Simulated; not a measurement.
# Run report: Mo₃Si, single-point calculation

System: Mo₃Si (Pm-3n, 8 atoms in the cell).
Method: DFT PBEsol, scalar-relativistic, plane waves, PAW, no spin polarisation.

The structure derives from a Materials Project entry. Figures and captions count atoms from 1; the log counts them from 0 in places.

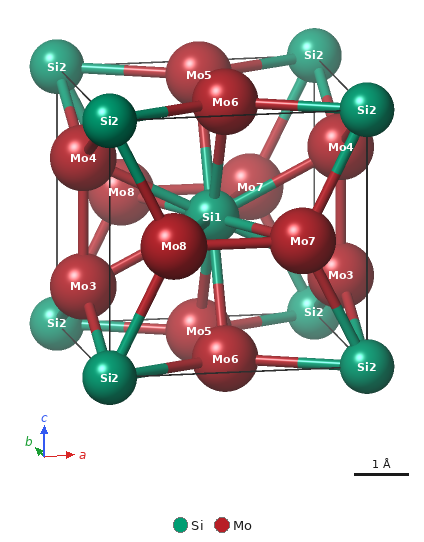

Fig. 1: The structure as given in the input (ball-and-stick view of the cell of the calculation, seen slightly off an axis; atoms are numbered from 1 in the order of the input). An atom can appear more than once, as a periodic image.

**Results in brief**

| quantity | value |
| --- | --- |
| outcome | converged |
| space group (tolerance 0.01 Å) | Pm-3n (223) |
| electrons treated | 92 |
| free energy | −30630.6193 eV |
| Fermi energy | 19.556 eV |
| gap on the k-point mesh | none (metallic) |
| pressure | −3.55 GPa |
| largest force (length of the vector) | under 0.001 eV/Å |
| hardware | 2 threads of Intel Xeon (Sapphire Rapids), 32 GiB of memory available, shared host |
| wall time | 2.8 s (CPU time 4.2 s) |
| peak memory | 0.48 GiB |

**The input**
```yaml
crystal:
  lattice:
    - [4.88969519, 0.0, 0.0]
    - [0.0, 4.88969519, 0.0]
    - [0.0, 0.0, 4.88969519]
  atoms:
    - { symbol: Si, position: [0.5, 0.5, 0.5] }
    - { symbol: Si, position: [0.0, 0.0, 0.0] }
    - { symbol: Mo, position: [0.0, 0.5, 0.25] }
    - { symbol: Mo, position: [0.0, 0.5, 0.75] }
    - { symbol: Mo, position: [0.5, 0.75, 0.0] }
    - { symbol: Mo, position: [0.5, 0.25, 0.0] }
    - { symbol: Mo, position: [0.75, 0.0, 0.5] }
    - { symbol: Mo, position: [0.25, 0.0, 0.5] }
basis:
  ecutwfc: 420
kpoints:
  mp_grid: { grid: [4, 4, 4] }
hamiltonian:
  xc: pbesol
scf:
  occupations: { method: gaussian, width: 0.1 }
output:
  forces: true
  stress: true
  eigenvalues: true
```

Launched with:
```bash
dft run input.yaml --threads 2 --pin off --max-ram 5120MiB --backend cpu --events-out ev --progress --plain --runs-dir out
```

**Log**
```
Engine: dft, x86_64-unknown-linux-gnu
Pseudopotentials: kind: paw
Pseudopotential: Si, paw, valence charge 4, recommended cutoff 420 eV (normal), Si.paw
Pseudopotential: Mo, paw, valence charge 14, recommended cutoff 420 eV (normal), Mo.paw
Functional definition: PBEsol
  exchange = pbesol_x
  correlation = pbesol_c
Crystal: 8 atoms, lattice volume = 116.908 Å³
Basis set: ecut = 420 eV, 2301 PW (Γ), exchange–correlation on 72×72×72 points (8 copies of the dense FFT grid, shifted against one another)
Bands: 56, of which v1, the nominal top of the filled ones, is band 46 counted from 1 (45 counted from 0)
Symmetry: 48 space group operations
Space group: Pm-3n (ITA 223), of the structure as read, at distance tolerance 4.9e-5 Å
k-points: 10 of 64
Non-local potential: Si, projectors of the file, l = 0: 2, l = 1: 2, l = 2: 2
Non-local potential: Mo, projectors of the file, l = 0: 3, l = 1: 2, l = 2: 2, l = 3: 1
PAW form: soft (Blöchl's): semilocal exchange-correlation on the pseudo side does not see the compensation charge
PAW frozen core: Si, regenerated for the run's functional, and the local potential with it (the file was generated under x = pbe(κ = 0.804, μ = 0.2195149727645171), c = pbe(β = 0.06672455060314922))
PAW frozen core: Mo, regenerated for the run's functional, and the local potential with it (the file was generated under x = pbe(κ = 0.804, μ = 0.2195149727645171), c = pbe(β = 0.06672455060314922))
PAW one-centre angular grid: Si, 110 points (default); XC on 64 Gauss nodes
PAW one-centre angular grid: Mo, 590 points (default); XC on 64 Gauss nodes
Initial density: superposition of atomic densities (neutral atoms: chi_scale 0, normalization atom), corrected by the library's trained network
Initial wavefunctions: pseudopotential atomic-orbital guess
Functional: x = pbesol(κ = 0.804, μ = 0.12345679012345678), c = pbesol(β = 0.046)
SCF iter   1: F=—  HF=-30630.637160 eV  |F-HF|=—  |Δ(HF+E_count)|=         —  Δρ=8.05e-3  dr2=5.21e-2  ethr=1.77e-3  ⟨swp⟩=5.4  Hψ=1937  notcnv=0
preconditioner: auto → Resta (q_TF=auto, 2.621 Å⁻¹)  ε∞=19.5  [insulator: Δε(μ)=0.138 eV  Ē_g=5.295 eV  σ=0.100 eV  W_gap=0.67  n_scr=32 (ndim 8)  ℏωp=22.8 eV  f_vac=0.000  D(μ)=4.61/eV (n_scr^D=32)  ε∞_Penn≈19.5]
SCF iter   2: F=—  HF=-30630.623467 eV  |F-HF|=—  |Δ(HF+E_count)|=   1.37e-2  Δρ=3.96e-3  dr2=1.27e-2  ethr=5.66e-5  ⟨swp⟩=2.1  Hψ=826  notcnv=0
SCF iter   3: F=—  HF=-30630.619372 eV  |F-HF|=—  |Δ(HF+E_count)|=   4.09e-3  Δρ=5.43e-4  dr2=1.94e-4  ethr=1.38e-5  ⟨swp⟩=2.1  Hψ=931  notcnv=0
automatic band count: iteration 3 solves 55 bands in place of 56: the levels show a gap, and the empty bands left out lie too high to hold charge; the band table lists the bands solved (type scf.n_extra_bands for more)
SCF iter   4: F=—  HF=-30630.619338 eV  |F-HF|=—  |Δ(HF+E_count)|=   3.38e-5  Δρ=9.65e-5  dr2=8.40e-6  ethr=2.11e-7  ⟨swp⟩=5.3  Hψ=1348  notcnv=0  defer=10
automatic band count: iteration 4 solves 56 bands in place of 55: the levels no longer show a gap clear of their residuals, so the SCF keeps every band
SCF iter   5: F=—  HF=-30630.619271 eV  |F-HF|=—  |Δ(HF+E_count)|=   6.70e-5  Δρ=1.34e-5  dr2=9.87e-8  ethr=9.13e-9  ⟨swp⟩=2.9  Hψ=1100  notcnv=0  defer=9
SCF iter   6: F=-30630.619271 eV  HF=-30630.619271 eV  |F-HF|=1.54e-9  |Δ(HF+E_count)|=   1.56e-8  Δρ=2.08e-6  dr2=3.78e-9  ethr=1.07e-10  ⟨swp⟩=7.9  Hψ=2352  notcnv=0
SCF 1 converged in 6 iterations: F = -30630.619271 eV  dr2 = 3.78e-9
  greatest PAW one-centre occupation: 0.999 electrons in one spin orbital (limit 2), on the Mo atom at site 7 (counted from 0), in its partial waves of l = 0
SCF converged after 6 iterations
Free energy (F): -30630.619271 eV
Harris-Foulkes:  -30630.619271 eV  (|F-HF|=1.54e-9)
Internal energy: -30630.589241 eV  (E = F + TS)
E sigma→0 (E₀):  -30630.604256 eV
Entropy (-TS):   -0.030030 eV (-3.754 meV/atom)
Fermi energy:    19.556203 eV
--- Per-component energies (eV) ---
  E_band       = -352.936107
  E_kinetic    = 2744.332974
  E_local      = -5526.960141  (includes V_loc(G=0)·N_el)
  E_nonlocal   = 919.348721
  E_hartree    = 1930.893906
  E_xc         = -1210.378529
  E_vxc        = -1473.359522  (∫ρ·V_xc dr)
  E_paw        = -19862.481613  (= ΣΔE_a)
  E_vpaw       = -878.082683  (= ΣTr[D̂ρ^β])
  E_aug_tail   = 0.000307  (compensation charges beyond the density's cutoff)
  E_ewald      = -9626.663784
  E_core_change = 1.318917  (= ΣΔE_core)
  E_smearing   = -0.030030  (= −TS)
  E_closure    = 0.000000  (closes the sum)
  Σ components = -30630.619271   (vs F -30630.619271, Δ=0.00e0)
--- Forces (eV/Å), atoms counted from 1 ---
  atom   1  Si    -0.00000000     0.00000000    -0.00000000
  atom   2  Si    -0.00000000     0.00000000     0.00000000
  atom   3  Mo    -0.00000000     0.00000000     0.00000000
  atom   4  Mo    -0.00000000     0.00000000     0.00000000
  atom   5  Mo    -0.00000000     0.00000000     0.00000000
  atom   6  Mo     0.00000000     0.00000000     0.00000000
  atom   7  Mo     0.00000000    -0.00000000     0.00000000
  atom   8  Mo     0.00000000     0.00000000     0.00000000
  max |Σ_I F_I| component: 2.89e-18 eV/Å
--- Stress (GPa, compression-positive) ---
       -3.554925       0.000000       0.000000
       -0.000000      -3.554925       0.000000
        0.000000       0.000000      -3.554925
  P = ⅓ Tr σ = -3.5549 GPa (-35.549 kbar)
--- Band table (eV; the first three rows and the last of 10) ---
  k-point 0: bands = ["-41.5782", "-41.4620", "-41.4620", "-41.1317", "-41.1317", "-41.1317", "-16.8120", "-16.8120", "-16.6070", "-15.8576", "-15.8576", "-15.8576", "-15.3581", "-15.3581", "-15.3581", "-15.3287", "-15.3287", "-15.3287", "-15.2008", "-15.2008", "-15.2008", "-14.4059", "-14.4059", "-14.4059", "9.0793", "10.7060", "14.2369", "14.2369", "14.2369", "14.6840", "14.6840", "14.6840", "14.9832", "14.9832", "15.4553", "16.5934", "16.5934", "16.5934", "16.5973", "17.4173", "17.4173", "17.4173", "18.0349", "18.0349", "20.8489", "20.8489", "20.8489", "21.6431", "21.9637", "21.9637", "22.2539", "22.2539", "22.2539", "22.3331", "22.3337", "22.3337"]
  k-point 1: bands = ["-41.5529", "-41.4750", "-41.4237", "-41.1859", "-41.1317", "-41.1317", "-16.8004", "-16.7343", "-16.4024", "-15.8491", "-15.8491", "-15.7697", "-15.4244", "-15.4244", "-15.4007", "-15.3354", "-15.2493", "-15.2493", "-15.2242", "-15.2229", "-15.2229", "-14.7799", "-14.4067", "-14.4067", "9.4661", "10.5793", "13.8723", "14.4218", "14.4218", "14.5304", "14.8884", "14.8884", "15.0677", "15.6358", "15.9271", "16.1160", "16.3439", "16.3439", "16.7669", "17.3716", "17.6374", "17.6374", "18.1576", "18.2789", "19.8830", "20.5575", "20.5575", "21.3503", "21.5109", "21.6491", "21.7312", "21.7312", "22.1401", "22.1629", "22.1629", "22.6047"]
  k-point 2: bands = ["-41.5090", "-41.5090", "-41.3115", "-41.3115", "-41.1317", "-41.1317", "-16.7666", "-16.7666", "-15.8419", "-15.8419", "-15.6394", "-15.6394", "-15.5693", "-15.5693", "-15.4441", "-15.4441", "-15.2800", "-15.2800", "-15.2622", "-15.2622", "-15.1980", "-15.1980", "-14.4075", "-14.4075", "10.2087", "10.2087", "13.5855", "13.5855", "14.6936", "14.6936", "14.9418", "14.9418", "15.7292", "15.7292", "16.8219", "16.8219", "16.9737", "16.9737", "16.9948", "16.9948", "17.1323", "17.1323", "17.8933", "17.8933", "19.8672", "19.8672", "20.5320", "20.5320", "21.1078", "21.1078", "21.1953", "21.1953", "21.8472", "21.8472", "22.3492", "22.3492"]
  k-point 9: bands = ["-41.3197", "-41.3197", "-41.3197", "-41.3197", "-41.3197", "-41.3197", "-15.7635", "-15.7635", "-15.7207", "-15.7207", "-15.7207", "-15.7207", "-15.7207", "-15.7207", "-15.3511", "-15.3511", "-15.3511", "-15.3511", "-15.3511", "-15.3511", "-15.2811", "-15.2811", "-15.2811", "-15.2811", "11.0241", "11.0241", "14.8059", "14.8059", "14.8059", "14.8059", "14.8059", "14.8059", "16.4521", "16.4521", "16.4521", "16.4521", "16.4521", "16.4521", "17.8530", "17.8530", "17.8530", "17.8530", "18.4199", "18.4199", "18.4199", "18.4199", "18.4199", "18.4199", "20.8757", "20.8757", "20.8757", "20.8757", "20.8757", "20.8757", "21.8467", "21.8467"]
```

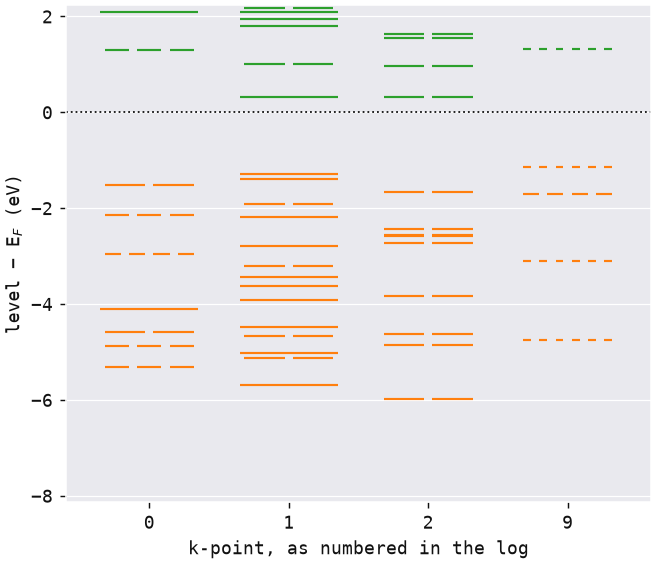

Fig. 2: Kohn–Sham levels near the Fermi level (dotted) at the few k-points that the log prints; levels within 0.02 eV of each other stand side by side. The system is metallic on the full mesh.
